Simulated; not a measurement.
# ScGeRh: bonding charge in real space

Aim: see in ScGeRh how the density differs from that of free atoms, which states sit where and how the density follows a moved atom. The geometry is as listed and is not relaxed.

Computed with an electronic-structure code (DFT LDA, scalar-relativistic, plane waves, PAW, unless a step's input says otherwise).

## (1) Starting point

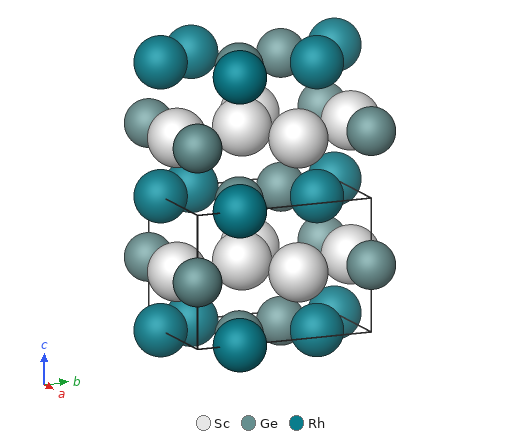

Start, viewed slightly off an axis; scandium white, germanium teal, rhodium blue. 1×1×2 cells are drawn. Atoms on the faces are drawn again on the opposite ones.

Coordinates:

```cif
data_structure
_symmetry_space_group_name_H-M 'P 1'
_symmetry_Int_Tables_number 1
_cell_length_a 6.6706
_cell_length_b 6.6706
_cell_length_c 3.8430
_cell_angle_alpha 90.000
_cell_angle_beta 90.000
_cell_angle_gamma 120.000
_cell_volume 148.09
loop_
_atom_site_label
_atom_site_type_symbol
_atom_site_fract_x
_atom_site_fract_y
_atom_site_fract_z
_atom_site_occupancy
Sc1 Sc 0.41956 0.41956 0.50000 1
Sc2 Sc 0.58044 0.00000 0.50000 1
Sc3 Sc 0.00000 0.58044 0.50000 1
Ge1 Ge 0.66667 0.33333 0.00000 1
Ge2 Ge 0.33333 0.66667 0.00000 1
Ge3 Ge 0.00000 0.00000 0.50000 1
Rh1 Rh 0.75601 0.75601 0.00000 1
Rh2 Rh 0.24399 0.00000 0.00000 1
Rh3 Rh 0.00000 0.24399 0.00000 1
```

The structure comes from the Materials Project (structure only).

## (2) Self-consistent density

File input.yaml:

```yaml
crystal:
  lattice:
    - [6.6706000975, 0.0, 0.0]
    - [-3.3353000488, 5.776909143, 0.0]
    - [0.0, 0.0, 3.84301999]
  atoms:
    - { symbol: Sc, position: [0.41956047, 0.41956047, 0.5] }
    - { symbol: Sc, position: [0.58043953, 0.0, 0.5] }
    - { symbol: Sc, position: [0.0, 0.58043953, 0.5] }
    - { symbol: Ge, position: [0.66666667, 0.33333333, 0.0] }
    - { symbol: Ge, position: [0.33333333, 0.66666667, 0.0] }
    - { symbol: Ge, position: [0.0, 0.0, 0.5] }
    - { symbol: Rh, position: [0.75600941, 0.75600941, 0.0] }
    - { symbol: Rh, position: [0.24399059, 0.0, 0.0] }
    - { symbol: Rh, position: [0.0, 0.24399059, 0.0] }
basis:
  ecutwfc: 420
  fft_grid_basis: typed
kpoints:
  mp_grid: { grid: [6, 6, 10] }
hamiltonian:
  xc: lda
  pseudopotentials: { kind: paw }
scf:
  occupations: { method: gaussian, width: 0.05 }
output:
  forces: true
  stress: true
  eigenvalues: true
  bader: true
  write_density: true
  volumetric_format: npy
  elf: true
```

Launch:

```
$ dft run input.yaml --threads 2 --pin off --max-ram 4096MiB --backend cpu --events-out ev --progress --plain --runs-dir out
```

Standard output (excerpt; [...] marks lines left out):

```text
Warning: RAYON_NUM_THREADS=2 ignored (pool sized by the plan → 2); use --threads N
[...]
Pseudopotentials: kind: paw
Pseudopotential: Sc, paw, valence charge 11, recommended cutoff 420 eV (normal), Sc.paw
Pseudopotential: Ge, paw, valence charge 14, recommended cutoff 420 eV (normal), Ge.paw
Pseudopotential: Rh, paw, valence charge 17, recommended cutoff 420 eV (normal), Rh.paw
Functional definition: SPW92
[...]
Crystal: 9 atoms, lattice volume = 148.093 Å³
Basis set: ecut = 420 eV, 2857 PW (Γ)
Bands: 76, of which v1, the nominal top of the filled ones, is band 63 counted from 1 (62 counted from 0)
Symmetry: 12 space group operations
Space group: P-62m (ITA 189), of the structure as read, at distance tolerance 5.3e-5 Å
k-points: 42 of 360 (time reversal used)
[...]
SCF iter   1: F=—  HF=-37759.586969 eV  |F-HF|=—  |Δ(HF+E_count)|=         —  Δρ=1.44e-2  dr2=4.12e-1  ethr=1.77e-3  ⟨swp⟩=5.2  Hψ=9875  notcnv=0  defer=4
[...]
SCF iter   8: F=-37759.535221 eV  HF=-37759.535221 eV  |F-HF|=3.69e-8  |Δ(HF+E_count)|=   9.97e-8  Δρ=3.98e-6  dr2=2.83e-8  ethr=7.94e-11  ⟨swp⟩=8.8  Hψ=11502  notcnv=0
[...]
SCF converged after 8 iterations
Free energy (F): -37759.535221 eV
[...]
E sigma→0 (E₀):  -37759.533911 eV
Entropy (-TS):   -0.002621 eV (-0.291 meV/atom)
Fermi energy:    14.866295 eV
[...]
--- Forces (eV/Å), atoms counted from 1 ---
  atom   1  Sc    -0.00814139    -0.01410131     0.00000000
  atom   2  Sc     0.01628279     0.00000000     0.00000000
  atom   3  Sc    -0.00814139     0.01410131     0.00000000
  atom   4  Ge    -0.00000000     0.00000000     0.00000000
  atom   5  Ge    -0.00000000    -0.00000000     0.00000000
  atom   6  Ge     0.00000000    -0.00000000     0.00000000
  atom   7  Rh     0.04055728     0.07024726     0.00000000
  atom   8  Rh    -0.08111455    -0.00000000     0.00000000
[...]
--- Stress (GPa, compression-positive) ---
       -7.623252      -0.000000       0.000000
       -0.000000      -7.623252       0.000000
        0.000000       0.000000      -8.163053
  P = ⅓ Tr σ = -7.8032 GPa (-78.032 kbar)
--- Band table (eV; the first three rows and the last of 42) ---
[...]
--- Bader charges: 9 sites ---
  site symbol  charge [e]  shift [e]
     0     Sc      1.4407     0.0003
     1     Sc      1.4406     0.0003
     2     Sc      1.4406     0.0003
     3     Ge     -0.8675     0.0009
     4     Ge     -0.8674     0.0009
     5     Ge     -0.0237     0.0020
     6     Rh     -0.8546     0.0009
     7     Rh     -0.8544     0.0009
     8     Rh     -0.8544     0.0009
  estimated error of the sums over rays = 7.0e-4 e
```

Wall time 1.9 min (2 threads of Arm Neoverse N1, shared host); peak memory 0.64 GiB.

## (3) The fields of the base run

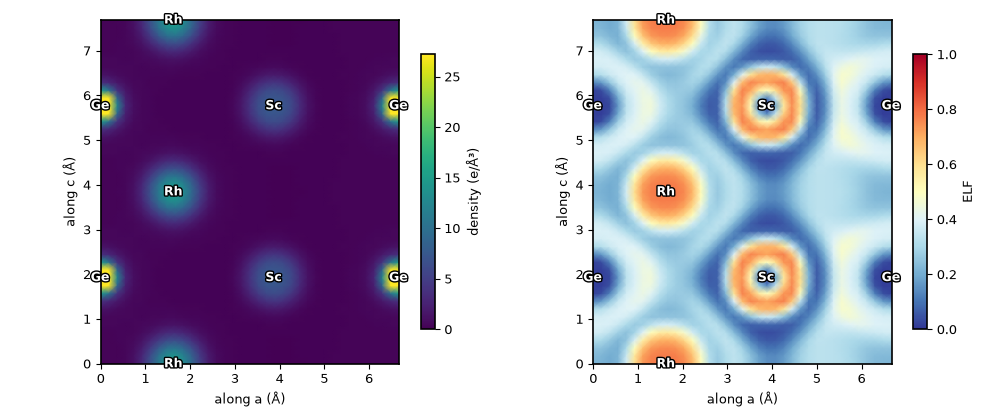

Density (left) and ELF (right) in a lattice plane of the grid's cell (edges 6.67 and 3.84 Å, at 0.000 of the third edge), which holds Sc and Ge and Rh. Only atoms in the plane are labelled; the density scale stops at 27.20 e/Å³. Both are smooth fields of the valence electrons: close to the nuclei they are not physical.

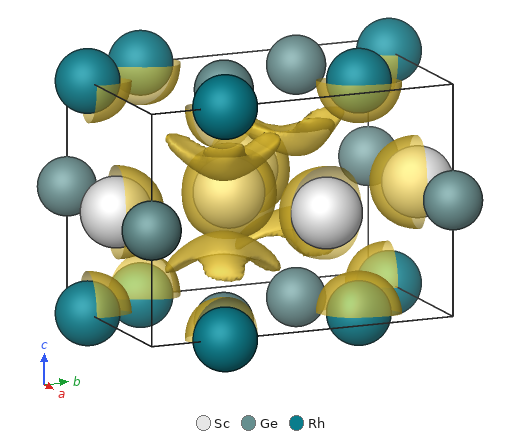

Surface of ELF = 0.57, drawn in one cell.

The highest ELF values outside the cores: 0.63 beside Ge, off the lines to its neighbours, 1.2 Å from Ge.

The reference for the deformation density is the superposition of neutral spherical atoms (taken from a run stopped after its first cycle, not shown).

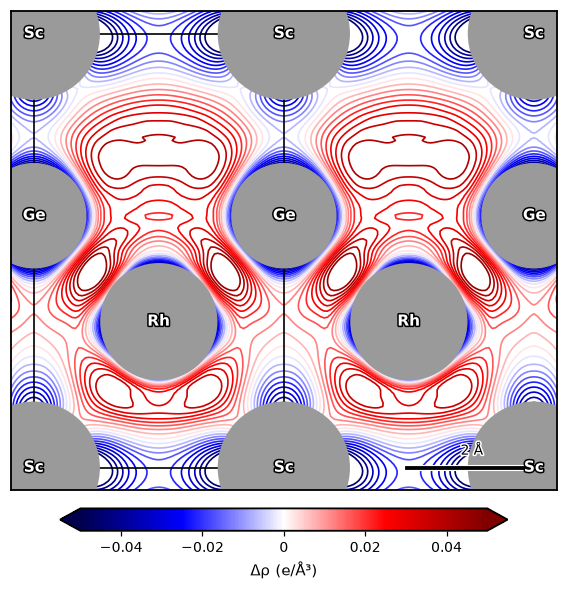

Bonding charge density, ρ(crystal) − Σ ρ(neutral atoms): a map on the (11̄0) plane of the conventional cell, with grey discs over the atomic cores.

> Read the map: where is density gained and where lost?

- Ge–Rh (2.52 Å): Δρ is +0.05 e/Å³ at the midpoint.
- Ge–Sc (2.77 Å): Δρ is +0.02 e/Å³ at the midpoint.
- Ge–Rh (2.57 Å): Δρ is +0.06 e/Å³ at the midpoint.
- Outside the cores the largest gain is 0.06 e/Å³, 1.2 Å from a Ge nucleus, and the largest loss 0.07 e/Å³, at the edge of the Rh core regions.
- The rearranged charge, half the integral of |Δρ|, is about 0.21 e an atom.
- Bader charges: Sc +1.44, Ge −0.87 to −0.02 and Rh −0.85 e.

## (4) Densities by energy window

The windows are set from the levels of the base run, in eV from its Fermi level.

input.yaml: that of step 2 with these lines changed.

```diff
@@ -25,9 +25,28 @@
   occupations: { method: gaussian, width: 0.05 }
+  n_extra_bands: 9
 output:
   forces: true
-  stress: true
+  stress: false
   eigenvalues: true
-  bader: true
-  write_density: true
+  bader: false
+  write_density: false
   volumetric_format: npy
-  elf: true
+  band_densities:
+    - { e_range: [-0.25, 0.25] }
+    - { e_range: [-1.2, 0.0] }
+    - { e_range: [0.0, 1.2] }
+    - { e_range: [-5.83, -3.88] }
+    - { e_range: [-3.88, -1.94] }
+    - { e_range: [-10.64, -8.36] }
+    - { e_range: [-23.95, -23.87] }
+  dos:
+    e_range: [-30, 8]
+    de: 0.02
+    method: { smearing: { sigma: 0.03, scheme: gaussian } }
+    projected: { site_lists: { Ge: [Ge], Rh: [Rh], Sc: [Sc] } }
+checkpoint:
+  read: start.run
+  write: ck
+  compress: false
+  write_wavefunctions: false
+  write_every: 100000
```

Launch:

```
$ dft run input.yaml --threads 2 --pin off --max-ram 4096MiB --backend cpu --events-out ev --progress --plain --runs-dir out
```

Standard output (excerpt; [...] marks lines left out):

```text
Warning: RAYON_NUM_THREADS=2 ignored (pool sized by the plan → 2); use --threads N
scf.n_extra_bands = 9 over 63 filled bands (N_el = 126.0): the run solves 72 bands
[...]
[... 5 set-up lines as earlier in the session ...]
[...]
Crystal: 9 atoms, lattice volume = 148.093 Å³
Basis set: ecut = 420 eV, 2857 PW (Γ)
Bands: 72, of which v1, the nominal top of the filled ones, is band 63 counted from 1 (62 counted from 0)
[... 2 set-up lines as earlier in the session ...]
k-points: 42 of 360 (time reversal used)
[...]
  atom   4  Ge     0.00000000    -0.00000000     0.00000000
  atom   5  Ge    -0.00000000    -0.00000000     0.00000000
  atom   6  Ge     0.00000000    -0.00000000     0.00000000
  atom   7  Rh     0.04055831     0.07024906     0.00000000
  atom   8  Rh    -0.08111662    -0.00000000     0.00000000
[...]
--- Band table (eV; the first three rows and the last of 42) ---
[...]
--- Band densities, each state counted as filled ---
  window                                       electrons  max residual (eV)  cut levels
  e_range: [-0.25, 0.25]                        1.922222             9.0e-5           0
  e_range: [-1.2, 0]                            6.722222             2.4e-6           0
  e_range: [0, 1.2]                             6.444444             2.1e-6           0
  e_range: [-5.83, -3.88]                       8.422222             3.4e-7           0
  e_range: [-3.88, -1.94]                      20.700000             3.1e-7           0
  e_range: [-10.64, -8.36]                      6.000000             5.4e-7           0
  e_range: [-23.95, -23.87]                    20.000000             8.5e-8           0
```

Run time: 85 s. Hardware: 2 threads of Arm Neoverse N1, shared host; peak memory 0.73 GiB.

```csv
window (eV from the Fermi level),what it holds,electrons a cell,main Löwdin character
−23.95 to −23.87 eV,a separate group of bands (semicore or deep states),20.00,Ge 3d (over 95 %)
−10.6 to −8.4 eV,a separate group of bands,6.00,"Ge 4s (60 %), Rh 5s (10 %) and Sc 4s (10 %)"
−5.8 to −3.9 eV,the lower third of the occupied valence band,8.42,Rh 4d (45 %) and Ge 4p (35 %)
−3.9 to −1.9 eV,the middle third of the occupied valence band,20.70,"Rh 4d (70 %), Ge 4p (15 %) and Sc 3d (10 %)"
−1.2 to 0.0 eV,the filled states just under the Fermi level,6.72,"Rh 4d (40 %), Sc 3d (30 %) and Ge 4p (25 %)"
−0.25 to +0.25 eV,the states at the Fermi level,1.92,"Rh 4d (40 %), Sc 3d (35 %) and Ge 4p (20 %)"
0.0 to +1.2 eV,the empty states just over the Fermi level,6.44,"Sc 3d (50 %), Rh 4d (30 %) and Ge 4p (15 %)"
```

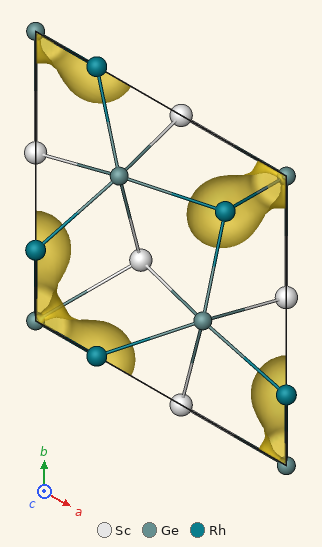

Density of the Kohn–Sham states from −5.8 to −3.9 eV about the Fermi level (the lower third of the occupied valence band), scaled to one electron a cell: yellow surface at 0.015 1/Å³, in the conventional cell seen along the c axis.

> What is the character of these states?

Projected on a minimal set of atomic orbitals (Löwdin), they are Rh 4d (45 %) and Ge 4p (35 %). In space (atomic cells sized by Bader volumes) the density divides as Rh about 60 %, Ge about 30 % and Sc about 10 %.

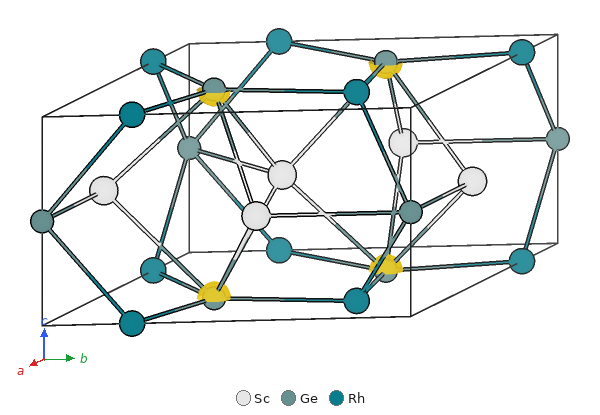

Density of the Kohn–Sham states from −23.95 to −23.87 eV about the Fermi level (a separate group of bands (semicore or deep states)), scaled to one electron a cell: yellow surface at 1 1/Å³, in the conventional cell seen slightly off an axis.

> Describe these states.

- Projected on a minimal set of atomic orbitals (Löwdin), they are Ge 3d (over 95 %).
- In space (atomic cells sized by Bader volumes) the density divides as Ge over 95 %, Rh little and Sc little.
- It nearly vanishes midway along Ge–Rh contacts.
- It nearly vanishes midway along Ge–Sc contacts.
- The group holds 20 electrons' worth of states (spin counted) in the cell of the calculation (9 atoms).
- The states are tightly held on the atoms.

## (5) Moving Rh8 by 0.15 Å

The shift is (0.150, 0.000, 0.000) Å; all periodic copies of the atom move with it.

input.yaml: that of step 2 with these lines changed.

```diff
@@ -13,3 +13,3 @@
     - { symbol: Rh, position: [0.75600941, 0.75600941, 0.0] }
-    - { symbol: Rh, position: [0.24399059, 0.0, 0.0] }
+    - { symbol: Rh, position: [0.2664773225, 0.0, 0.0] }
     - { symbol: Rh, position: [0.0, 0.24399059, 0.0] }
@@ -32,2 +32 @@
   volumetric_format: npy
-  elf: true
```

Launch:

```
$ dft run input.yaml --threads 2 --pin off --max-ram 4096MiB --backend cpu --events-out ev --progress --plain --runs-dir out
```

Standard output (excerpt; [...] marks lines left out):

```text
Warning: RAYON_NUM_THREADS=2 ignored (pool sized by the plan → 2); use --threads N
[...]
[... 5 set-up lines as earlier in the session ...]
[...]
Crystal: 9 atoms, lattice volume = 148.093 Å³
Basis set: ecut = 420 eV, 2857 PW (Γ)
Bands: 76, of which v1, the nominal top of the filled ones, is band 63 counted from 1 (62 counted from 0)
Symmetry: 4 space group operations
Space group: Amm2 (ITA 38), of the structure as read, at distance tolerance 5.3e-5 Å
k-points: 78 of 360 (time reversal used)
[...]
  atom   3  Sc     0.02918801     0.00941173     0.00000000
  atom   4  Ge     0.32705069     0.25661765    -0.00000000
  atom   5  Ge     0.32705069    -0.25661765     0.00000000
  atom   6  Ge     0.27592400     0.00000000    -0.00000000
  atom   7  Rh     0.35792471     0.05003002    -0.00000000
  atom   8  Rh    -1.81881079    -0.00000000     0.00000000
[...]
--- Stress (GPa, compression-positive) ---
       -7.906713      -0.000000       0.000000
       -0.000000      -6.414009       0.000000
        0.000000       0.000000      -8.345778
  P = ⅓ Tr σ = -7.5555 GPa (-75.555 kbar)
--- Band table (eV; the first three rows and the last of 78) ---
[...]
--- Bader charges: 9 sites ---
  site symbol  charge [e]  shift [e]
     0     Sc      1.4374     0.0003
     1     Sc      1.4420     0.0004
     2     Sc      1.4374     0.0003
     3     Ge     -0.8125     0.0009
     4     Ge     -0.8126     0.0009
     5     Ge     -0.0669     0.0017
     6     Rh     -0.8637     0.0009
     7     Rh     -0.8974     0.0006
     8     Rh     -0.8637     0.0009
  estimated error of the sums over rays = 7.7e-4 e
```

Run time: 2.6 min. Hardware: 2 threads of Arm Neoverse N1, shared host; peak memory 0.85 GiB.

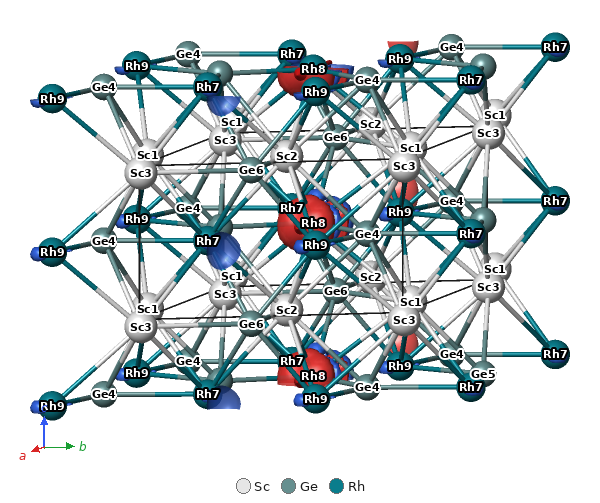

Rh8 was moved by 0.15 Å along [1 0 0] (arrow, not to scale). Change of the density less the rigid motion of the neutral atom's own density: blue surfaces at +0.02 and red ones at −0.02 e/Å³, in the cell of the calculation (origin moved) seen slightly off an axis.

> How do the electrons respond beyond following the atom?

About 0.23 e is rearranged in the cell. The largest gain outside the cores, 0.07 e/Å³, lies at the edge of the Rh core regions, and the largest loss, 0.03 e/Å³, at the edge of the Rh core regions.

> How strongly is the atom pulled back?

The force on it changes by 1.74 eV/Å along the move, against it: a stiffness of about 12 eV/Å² for this sublattice shift.

## (6) Summary of results

| quantity | value |
| --- | --- |
| gap on the mesh | none (metal) |
| pressure | -7.8 GPa |
| Bader charges | Sc +1.44, Ge -0.87 to -0.02, Rh -0.85 e |
| the states at the Fermi level | Rh 4d (40 %), Sc 3d (35 %) and Ge 4p (20 %) |
| stiffness against the shift of Rh8 | 11.6 eV/Å² |
